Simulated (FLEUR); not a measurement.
# FeSb: cost and accuracy of the k mesh, part 4 of 4

Aim: see how far the moments and order energies of FeSb move with the k mesh, and what each rung costs.

FLEUR MaX-R8.1; PBE; all-electron FLAPW, Dirac cores, scalar-relativistic bands.

So far, largest spin moment in the muffin-tin sphere (μB): step 2 (rung 1 (mesh 4×4×2), start ferro ++) 1.75; step 8 (k-mesh 8×8×8) 1.62; step 9 (antiferromagnetic, k-mesh 8×8×8, start moments [2.8, -2.8, 0.0 …) 1.26; step 10 (k-mesh 10×10×10) 1.59; step 11 (antiferromagnetic, k-mesh 10×10×10, start moments [2.8, -2.8 …) 1.26.

The database entry behind the starting cell differs from later determinations by our own check (0.1 to 0.3 % short, probably kX units), so it need not match the best structure at ambient conditions.

### 12. Another try

Level of this step: DFT, all-electron FLAPW, input refused (FLEUR).

An input with a fault is tried, to see how the program answers.

File inp.xml:

```
<?xml version="1.0" encoding="UTF-8" standalone="no"?>
<fleurInput fleurInputVersion="0.39">
   <comment>
      FeSb
   </comment>
   <calculationSetup>
      <cutoffs kmax="3.6" Gmax="10.8" GmaxXC="10.8" numbands="0"/>
      <scfLoop itmax="50" minDistance="0.00002" maxIterBroyd="15" imix="Anderson" alpha="0.05" precondParam="0.0" spinf="2.0" sdNocoIR="T"/>
      <coreElectrons ctail="T" frcor="F" kcrel="0" coretail_lmax="0"/>
      <xcFunctional name="pbe" relativisticCorrections="F"/>
      <magnetism jspins="2"/>
      <soc l_soc="F" theta="0.0" phi="0.0" spav="F"/>
      <expertModes spex="0" secvar="F"/>
      <geometryOptimization l_f="F" forcealpha="1.0" forcemix="BFGS" epsdisp="0.00001" epsforce="0.00001"/>
      <ldaU l_linMix="F" mixParam="0.05" spinf="1.0"/>
   </calculationSetup>
   <cell>
      <bzIntegration valenceElectrons="62.0" mode="hist" fermiSmearingEnergy="0.00183747">
         <kPointListSelection listName="default-1"/>
         <xi:include xmlns:xi="http://www.w3.org/2001/XInclude" href="kpts.xml"> </xi:include>
      </bzIntegration>
      <xi:include xmlns:xi="http://www.w3.org/2001/XInclude" href="sym.xml"> </xi:include>
      <bulkLattice scale="1.0">
         <bravaisMatrix>
            <row-1>    7.6722880659137935     0.0000000000000000     0.0000000000000000</row-1>
            <row-2>   -3.8361440329568968     6.6443963702294768     0.0000000000000000</row-2>
            <row-3>    0.0000000000000000     0.0000000000000000     9.6942950191980000</row-3>
         </bravaisMatrix>
      </bulkLattice>
   </cell>
   <atomSpecies>
      <species name="Iron (Fe) 2.800" element="Fe" atomicNumber="26">
         <mtSphere radius="2.36" gridPoints="781" logIncrement="0.016"/>
         <atomicCutoffs lmax="8" lnonsphr="6"/>
         <electronConfig flipSpins="F">
            <coreConfig>(1s1/2) (2s1/2) (2p1/2) (2p3/2)</coreConfig>
            <valenceConfig>(3s1/2) (3p1/2) (3p3/2) (4s1/2) (3d3/2) (3d5/2)</valenceConfig>
            <stateOccupation state="(3d3/2)" spinUp="1.4" spinDown="1.0"/>
            <stateOccupation state="(3d5/2)" spinUp="3.0" spinDown="0.6"/>
         </electronConfig>
         <energyParameters s="4" p="4" d="3" f="4"/>
         <lo type="SCLO" l="0" n="3" eDeriv="0"/>
         <lo type="SCLO" l="1" n="3" eDeriv="0"/>
      </species>
      <species name="Antimony (Sb)" element="Sb" atomicNumber="51">
         <mtSphere radius="2.56" gridPoints="847" logIncrement="0.015"/>
         <atomicCutoffs lmax="10" lnonsphr="8"/>
         <electronConfig flipSpins="F">
            <coreConfig>(1s1/2) (2s1/2) (2p1/2) (2p3/2) (3s1/2) (3p1/2) (3p3/2) (4s1/2) (3d3/2) (3d5/2) (4p1/2) (4p3/2)</coreConfig>
            <valenceConfig>(5s1/2) (4d3/2) (4d5/2) (5p1/2) (5p3/2)</valenceConfig>
            <stateOccupation state="(5p1/2)" spinUp="0.500000" spinDown="0.500000"/>
            <stateOccupation state="(5p3/2)" spinUp="1.000000" spinDown="1.000000"/>
         </electronConfig>
         <energyParameters s="5" p="5" d="5" f="4"/>
         <lo type="SCLO" l="2" n="4" eDeriv="0"/>
      </species>
   </atomSpecies>
   <atomGroups>
      <atomGroup species="Iron (Fe) 2.800">
         <relPos label="                   1">.0000000000 .0000000000 .0000000000</relPos>
         <relPos label="                   2">.0000000000 .0000000000 1.000/2.000</relPos>
         <force calculate="T" relaxXYZ="TTT"/>
      </atomGroup>
      <atomGroup species="Antimony (Sb)">
         <relPos label="                   3">1.000/3.000 -1.000/3.000 1.000/4.000</relPos>
         <relPos label="                   4">-1.000/3.000 1.000/3.000 -1.000/4.000</relPos>
         <force calculate="T" relaxXYZ="TTT"/>
      </atomGroup>
   </atomGroups>
   <output dos="F" band="F" slice="F">
      <bandDOS minEnergy="-.5*Htr" maxEnergy="0.5*Htr" sigma="0.015" storeEVData="T"/>
      <plotting iplot="0" polar="F">
         <plot TwoD="T" vec1="  1.0  0.0  0.0" vec2="  0.0  1.0  0.0" vec3="  0.0  0.0  1.0" zero="  0.0  0.0  0.0" file="plot"/>
      </plotting>
      <moessbauerParams electricFieldGradient="F" isomerShift="F" coreHyperfine="F" valenceHyperfine="F"/>
   </output>
</fleurInput>
```

File crystal.txt:

```
FeSb
&input film=F cartesian=F /
4.06000000002  0.00000000000  0.00000000000
-2.03000000001  3.51606313938  0.00000000000
0.00000000000  0.00000000000  5.13000000000
1.8897261246
1.0 1.0 1.0

4
26 0.00000000000  0.00000000000  0.00000000000 : 2.800
26 0.00000000000  0.00000000000  0.50000000000 : 2.800
51 0.33333333333  0.66666666667  0.25000000000
51 0.66666666667  0.33333333333  0.75000000000

&kpt div1=10 div2=10 div3=10 gamma=T /
```

On the command line:

```console
> OMP_NUM_THREADS=1 inpgen -f crystal.txt > inpgen.log  # inp.xml is then edited as shown
> OMP_NUM_THREADS=1 mpirun -n 4 fleur_MPI > fleur.log
```

Output:

```text
Welcome to FLEUR        (www.flapw.de)
      MaX-Release 8.1          (www.max-centre.eu)
inp.xml:7: Schemas validity error : Element 'cutoffs', attribute 'kmax': The attribute 'kmax' is not allowed.
inp.xml:7: Schemas validity error : Element 'cutoffs': The attribute 'Kmax' is required but missing.
**************FLEUR-Error*****************
Error message: XML document cannot be validated against Schema.
Error occurred in subroutine: xml%ValidateDoc
Hint: If there are no details listed above this message use 'xmllint --xinclude --schema FleurInputSchema.xsd inp.xml'.
Error from PE:0/4
*****************************************

Memory (rank 0): 0.030 GB (peak 0.026 GB)
```

It took 2.6 s on 4 MPI ranks of AMD EPYC 9R45, shared host; peak memory 0.12 GiB.

The program refused the input before any cycle.

The program's message: “XML document cannot be validated against Schema.”

The fault in the input: a misspelt attribute.

The schema is strict about names and their case: Kmax.

### 13. Side by side

Ladder, by row:

```
rung      mesh  state from the first start  state from the second start  second less first (meV a seeded atom)  moment, first (μB)  moment, second (μB)  CPU time (s), all starts
   1     4x4x2               ferromagnetic            antiferromagnetic                                  162.6                1.75                0.878                     149.4
   2     4x4x4               ferromagnetic            antiferromagnetic                                  150.6               1.488                 1.09                     229.2
   3     6x6x6               ferromagnetic            antiferromagnetic                                  163.2                1.57                1.249                     299.2
   4     8x8x8               ferromagnetic            antiferromagnetic                                  160.9               1.617                1.262                     470.5
   5  10x10x10               ferromagnetic            antiferromagnetic                                  160.2               1.588                1.259                     698.8
```

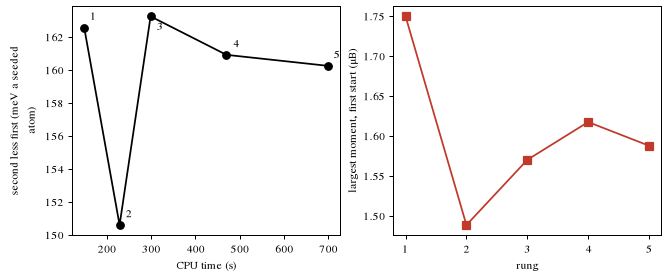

Result against cost, rungs numbered as in the table, and the moment by rung.

### 14. Results

* range of the moment in the table, first start: 1.49 to 1.75 μB
* range of CPU time: 2.5 min to 12 min
* range of the energy difference: 151 to 163 meV a seeded atom
* first rung from which all stay within 8.0 meV of the last, moments within 0.06 μB: 3

In words: From rung 3 on the result stays within 3.0 meV of the last rung, inside the margin of 8.0 meV (5 % of the last value, 2 meV at least; moments within 0.06 μB), at 43 % of the last rung's cost. The first start ends lower on every rung, so the sign of the difference is steady; whether functional and cell give the true order is another matter. Differences are of free energies, so a wide smearing enters them.

[Logs and program files are shortened in this print: banners, set-up blocks, solver, clock and traceback lines can be left out without a mark of their own.]

[Logs are printed without paths, hosts, clocks, repeated set-up lines and the standing remarks that a program may print on its own settings, such as how far it seeks lower states.]

[Hosts, paths, dates, database ids (printed as entryN), source tags and the programs' standing remarks are cut or masked in the printed files.]

[Where a cell is said to come from a database of computed structures, the database is the Materials Project.]
